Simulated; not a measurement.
**Single-point calculation of CrAgO2**

The run: single-point calculation of CrAgO2 (R-3m, 4 atoms in the cell). Method and program: DFT, LDA, PAW with the program's default frozen-core files, scalar-relativistic.

The structure derives from an entry of the Crystallography Open Database. It belongs to a series of runs on one base structure; here: spiral at q = 0, PAW files.

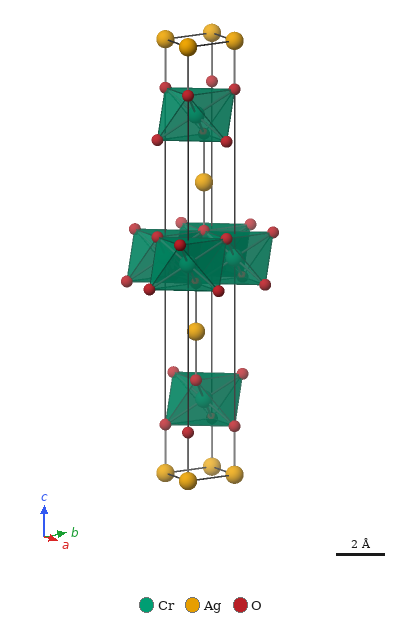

Figure 1. The structure as given in the input (polyhedral view of the cell 3 times as large as that of the calculation, set on its symmetry axes, seen slightly off an axis; polyhedra are completed across the faces of the cell).

## Key numbers

- outcome: converged
- space group (tolerance 0.01 Å): R-3m (166)
- electrons treated: 45
- free energy: −11891.7409 eV
- Fermi energy: 12.974 eV
- net moment of the cell: 3.00 μB
- integrated absolute moment: 3.06 μB
- hardware: 2 threads of Arm Neoverse V2, 24 GiB of memory available, shared host
- wall time: 69 s (CPU time 2.3 min)
- peak memory: 0.93 GiB

## Input file
```yaml
crystal:
  lattice:
    - [1.4925, 0.8616952768, 6.17]
    - [-1.4925, 0.8616952768, 6.17]
    - [0.0, -1.7233905535, 6.17]
  atoms:
    - { symbol: Cr, position: [0.5, 0.5, 0.5], spin: 2.4, spin_axis: [1.0, 0.0, 0.0] }
    - { symbol: Ag, position: [0.0, 0.0, 0.0] }
    - { symbol: O, position: [0.1119, 0.1119, 0.1119] }
    - { symbol: O, position: [0.8881, 0.8881, 0.8881] }
magnetization:
  noncollinear: true
  spin_spiral: { q: [0.0, 0.0, 0.0] }
kpoints:
  mp_grid: { grid: [12, 12, 12] }
scf:
  occupations: { method: fermi_dirac, width: 0.03 }
  lower_state_search: "off"
hamiltonian:
  xc: lda
  pseudopotentials: { kind: paw }
output:
  eigenvalues: false
```

Launch command:
```bash
dft run input.yaml --threads 2 --pin off --max-ram 6144MiB --backend cpu --events-out ev --progress --plain --runs-dir out
```

## Output
```
settings of this run that can trade accuracy for cost: output.eigenvalues: false. Do not mix this run's numbers with those of runs without the same settings; the input reference describes each key
basis.fft_grid_basis auto: the FFT boxes are laid along the combinations [[1, 0, -1], [0, 1, -1], [0, 0, 1]] of the cell's own vectors, 2.985, 2.985 and 6.406 Å long. The dense box has 24×24×45 points. Along the cell's own vectors, as sized, it would have 45×45×45, 3.52 times as many. basis.fft_grid_basis: typed keeps the cell's own vectors: state it where this run's energies or levels are differenced outside the engine with another run's, or held beside a run that keeps those vectors.
Engine: dft, aarch64-unknown-linux-gnu
Pseudopotentials: kind: paw
Pseudopotential: Cr, paw, valence charge 14, recommended cutoff 420 eV (normal), Cr.paw
Pseudopotential: Ag, paw, valence charge 19, recommended cutoff 420 eV (normal), Ag.paw
Pseudopotential: O, paw, valence charge 6, recommended cutoff 420 eV (normal), O.paw
Functional definition: SPW92
  exchange = slater_x
  correlation = pw_c
Crystal: 4 atoms, lattice volume = 47.611 Å³
Basis set: ecut = 420 eV, 915 PW (Γ), FFT grids on a1−a3, a2−a3, a3
Bands: 54, of which v1, the nominal top of the filled ones, is band 45 counted from 1 (44 counted from 0)
Symmetry: 12 space group operations
k-points: 189 of 1728
Spin spiral: q = (0, 0, 0) of the reciprocal vectors; moments are told in the frame that turns with it, a site's in that at the site
Non-local potential: Cr, projectors of the file, l = 0: 3, l = 1: 2, l = 2: 3, l = 3: 1
Non-local potential: Ag, projectors of the file, l = 0: 3, l = 1: 2, l = 2: 2, l = 3: 1
Non-local potential: O, projectors of the file, l = 0: 2, l = 1: 2, l = 2: 1
PAW form: soft (Blöchl's): semilocal exchange-correlation on the pseudo side does not see the compensation charge
PAW frozen core: Cr, regenerated for the run's functional, and the local potential with it (the file was generated under x = pbe(κ = 0.804, μ = 0.2195149727645171), c = pbe(β = 0.06672455060314922))
PAW frozen core: Ag, regenerated for the run's functional, and the local potential with it (the file was generated under x = pbe(κ = 0.804, μ = 0.2195149727645171), c = pbe(β = 0.06672455060314922))
PAW frozen core: O, regenerated for the run's functional, and the local potential with it (the file was generated under x = pbe(κ = 0.804, μ = 0.2195149727645171), c = pbe(β = 0.06672455060314922))
PAW one-centre angular grid: Cr, 590 points (default); XC on 64 Gauss nodes
PAW one-centre angular grid: Ag, 590 points (default); XC on 64 Gauss nodes
PAW one-centre angular grid: O, 110 points (default); XC on 64 Gauss nodes
Initial density: superposition of atomic densities (chi_scale 0.1, normalization cell, long waves kept (reshape's long-wave potential 0.55 eV rms))
Starting moments: Σ|m| = 2.4 μB on 1 of 4 sites
Initial wavefunctions: pseudopotential atomic-orbital guess
Functional: x = slater, c = lda
SCF iter   1: F=—  HF=-11892.274723 eV  |F-HF|=—  |Δ(HF+E_count)|=         —  Δρ=1.20e-1  dr2=1.45e1  dr2_m=6.03e-1  ethr=3.10e-3  |M|=1.73e0 ∫|m|=2.02e0 μB  |m|>n=0.0e0 m-floor=0.0e0 τ_xc=1.8e-32  β_m=0.30  ⟨swp⟩=5.6  Hψ=30951  notcnv=0
preconditioner: auto → Kerker (q_TF=auto, 2.703 Å⁻¹)  [metal: Δε(μ)=0.003 eV  Ē_g=9.376 eV  σ=0.030 eV  W_gap=0.02  n_scr=16 (ndim 8)  ℏωp=29.0 eV  f_vac=0.000  D(μ)=6.28/eV (n_scr^D=92)]
spin=Noncollinear: Kerker preconditioning applied to the charge; magnetization (m_x, m_y, m_z) channels mix plain (no charge-response kernel on spin).
SCF iter   2: F=—  HF=-11891.744202 eV  |F-HF|=—  |Δ(HF+E_count)|=   5.31e-1  Δρ=6.15e-2  dr2=1.16e0  dr2_m=4.13e-1  ethr=3.10e-3  |M|=2.95e0 ∫|m|=2.97e0 μB  |m|>n=0.0e0 m-floor=0.0e0 τ_xc=6.4e-24  β_m=1.00  ⟨swp⟩=2.4  Hψ=19899  notcnv=0  defer=431
SCF iter   3: F=—  HF=-11891.643741 eV  |F-HF|=—  |Δ(HF+E_count)|=   1.00e-1  Δρ=2.99e-2  dr2=4.77e-1  dr2_m=4.52e-3  ethr=2.57e-3  |M|=2.98e0 ∫|m|=3.03e0 μB  |m|>n=0.0e0 m-floor=0.0e0 τ_xc=7.6e-23  β_m=1.00  ⟨swp⟩=2.1  Hψ=13772  notcnv=0  defer=408
SCF iter   4: F=—  HF=-11891.696411 eV  |F-HF|=—  |Δ(HF+E_count)|=   5.27e-2  Δρ=1.76e-2  dr2=3.10e-1  dr2_m=3.23e-4  ethr=1.06e-3  |M|=2.99e0 ∫|m|=3.04e0 μB  |m|>n=0.0e0 m-floor=0.0e0 τ_xc=7.1e-23  β_m=0.30  ⟨swp⟩=2.0  Hψ=12310  notcnv=0  defer=408
Mixer restart at iter 4: flushing history
spin-set hold released at iteration 4 (site moments contracting): the magnetisation degrees of freedom join the quasi-Newton model from the next iteration; the mixer history was flushed
SCF iter   5: F=—  HF=-11891.729454 eV  |F-HF|=—  |Δ(HF+E_count)|=   3.30e-2  Δρ=1.15e-2  dr2=1.61e-1  dr2_m=1.09e-3  ethr=6.90e-4  |M|=3.00e0 ∫|m|=3.05e0 μB  |m|>n=0.0e0 m-floor=0.0e0 τ_xc=6.3e-23  β_m=0.59  ⟨swp⟩=2.0  Hψ=13107  notcnv=0  defer=408
SCF iter   6: F=—  HF=-11891.762875 eV  |F-HF|=—  |Δ(HF+E_count)|=   3.34e-2  Δρ=1.01e-2  dr2=1.08e-1  dr2_m=1.66e-4  ethr=3.57e-4  |M|=3.00e0 ∫|m|=3.06e0 μB  |m|>n=0.0e0 m-floor=0.0e0 τ_xc=4.3e-23  β_m=0.54  ⟨swp⟩=2.2  Hψ=14298  notcnv=0  defer=408
SCF iter   7: F=—  HF=-11891.745969 eV  |F-HF|=—  |Δ(HF+E_count)|=   1.69e-2  Δρ=2.88e-3  dr2=2.08e-2  dr2_m=2.76e-5  ethr=2.39e-4  |M|=3.00e0 ∫|m|=3.06e0 μB  |m|>n=0.0e0 m-floor=0.0e0 τ_xc=3.8e-23  β_m=0.77  ⟨swp⟩=2.0  Hψ=13510  notcnv=0  defer=406
SCF iter   8: F=—  HF=-11891.740994 eV  |F-HF|=—  |Δ(HF+E_count)|=   4.97e-3  Δρ=1.22e-3  dr2=4.37e-4  dr2_m=2.35e-5  ethr=4.62e-5  |M|=3.00e0 ∫|m|=3.06e0 μB  |m|>n=0.0e0 m-floor=0.0e0 τ_xc=3.7e-23  β_m=0.74  ⟨swp⟩=2.2  Hψ=15439  notcnv=0  defer=406
SCF iter   9: F=—  HF=-11891.740919 eV  |F-HF|=—  |Δ(HF+E_count)|=   7.50e-5  Δρ=3.55e-4  dr2=6.32e-5  dr2_m=7.53e-6  ethr=9.70e-7  |M|=3.00e0 ∫|m|=3.06e0 μB  |m|>n=0.0e0 m-floor=0.0e0 τ_xc=3.7e-23  β_m=0.75  ⟨swp⟩=2.0  Hψ=16386  notcnv=0  defer=406
SCF iter  10: F=—  HF=-11891.740910 eV  |F-HF|=—  |Δ(HF+E_count)|=   8.60e-6  Δρ=1.60e-4  dr2=1.00e-5  dr2_m=1.00e-6  ethr=1.41e-7  |M|=3.00e0 ∫|m|=3.06e0 μB  |m|>n=0.0e0 m-floor=0.0e0 τ_xc=3.5e-23  β_m=0.87  ⟨swp⟩=2.0  Hψ=14331  notcnv=0  defer=406
SCF iter  11: F=—  HF=-11891.740911 eV  |F-HF|=—  |Δ(HF+E_count)|=   2.93e-7  Δρ=4.40e-5  dr2=1.28e-6  dr2_m=1.57e-8  ethr=2.23e-8  |M|=3.00e0 ∫|m|=3.06e0 μB  |m|>n=0.0e0 m-floor=0.0e0 τ_xc=3.6e-23  β_m=0.94  ⟨swp⟩=2.0  Hψ=13253  notcnv=0  defer=406
SCF iter  12: F=—  HF=-11891.740911 eV  |F-HF|=—  |Δ(HF+E_count)|=   6.45e-8  Δρ=1.95e-5  dr2=2.00e-7  dr2_m=2.20e-10  ethr=2.84e-9  |M|=3.00e0 ∫|m|=3.06e0 μB  |m|>n=0.0e0 m-floor=0.0e0 τ_xc=3.5e-23  β_m=0.89  ⟨swp⟩=2.0  Hψ=17191  notcnv=0  defer=406
SCF iter  13: F=-11891.740910 eV  HF=-11891.740910 eV  |F-HF|=1.79e-8  |Δ(HF+E_count)|=   3.58e-8  Δρ=8.68e-6  dr2=2.97e-8  dr2_m=1.17e-9  ethr=2.22e-10  |M|=3.00e0 ∫|m|=3.06e0 μB  |m|>n=0.0e0 m-floor=0.0e0 τ_xc=3.6e-23  ⟨swp⟩=2.0  Hψ=19472  notcnv=0
SCF 1 converged in 13 iterations: F = -11891.740910 eV  dr2 = 2.97e-8
  greatest PAW one-centre occupation: 1.002 electrons in one spin orbital (limit 2), on the Ag atom at site 1 (counted from 0), in its partial waves of l = 0
```

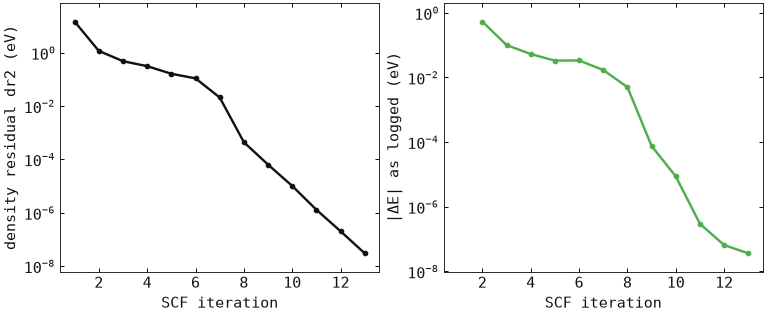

Figure 2. Convergence of the self-consistent field: density residual dr2 and size of the energy change against the SCF iteration. The residual falls at every step.

```
SCF converged after 13 iterations
Magnetization: |M| = 3.0000 μB,  M = (+3.0000, +0.0000, +0.0000) μB
Absolute magnetization: 3.0622 μB (∫|m|, with the PAW one-centre terms)
  site 0: m = (+2.3857, +0.0000, +0.0000) μB, |m| = 2.3857 μB  (R = 0.82 Å)
  site 1: m = (+0.0197, +0.0000, +0.0000) μB, |m| = 0.0197 μB  (R = 0.85 Å)
  site 2: m = (+0.0071, +0.0000, +0.0000) μB, |m| = 0.0071 μB  (R = 0.82 Å)
  site 3: m = (+0.0071, +0.0000, +0.0000) μB, |m| = 0.0071 μB  (R = 0.82 Å)
Free energy (F): -11891.740910 eV
Harris-Foulkes:  -11891.740910 eV  (|F-HF|=1.79e-8)
Internal energy: -11891.740902 eV  (E = F + TS)
E sigma→0 (E₀):  -11891.740906 eV
Entropy (-TS):   -0.000008 eV (-0.002 meV/atom)
Fermi energy:    12.974094 eV
--- Per-component energies (eV) ---
  E_band       = -519.875306
  E_kinetic    = 1213.926517
  E_local      = -4614.905649  (includes V_loc(G=0)·N_el)
  E_nonlocal   = 272.688065
  E_hartree    = 1964.912299
  E_xc         = -464.304761
  E_vxc        = -595.004710  (∫ρ·V_xc dr)
  E_paw        = -5206.078827  (= ΣΔE_a)
  E_vpaw       = -726.405159  (= ΣTr[D̂ρ^β])
  E_aug_tail   = 0.005516  (compensation charges beyond the density's cutoff)
  E_ewald      = -5059.267837
  E_core_change = 1.283775  (= ΣΔE_core)
  E_smearing   = -0.000008  (= −TS)
  E_closure    = -0.000000  (closes the sum)
  Σ components = -11891.740910   (vs F -11891.740910, Δ=0.00e0)
settings of this run that can trade accuracy for cost: output.eigenvalues: false. Do not mix this run's numbers with those of runs without the same settings; the input reference describes each key
```

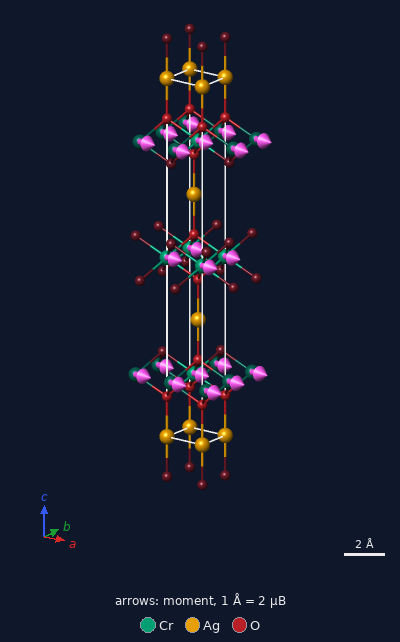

Figure 3. Magnetic moments of the sites as pink arrows (ball-and-stick view of the cell 3 times as large as that of the calculation, set on its symmetry axes, seen slightly off an axis; neighbours outside the cell are drawn fainter); small moments hardly show. Site moments: Cr1 (2.57 μB); O3, O4 (0.36 μB). They are counted near the atoms and needn't add up to the moment of the cell. Atoms are counted from 1 in the order of the input.
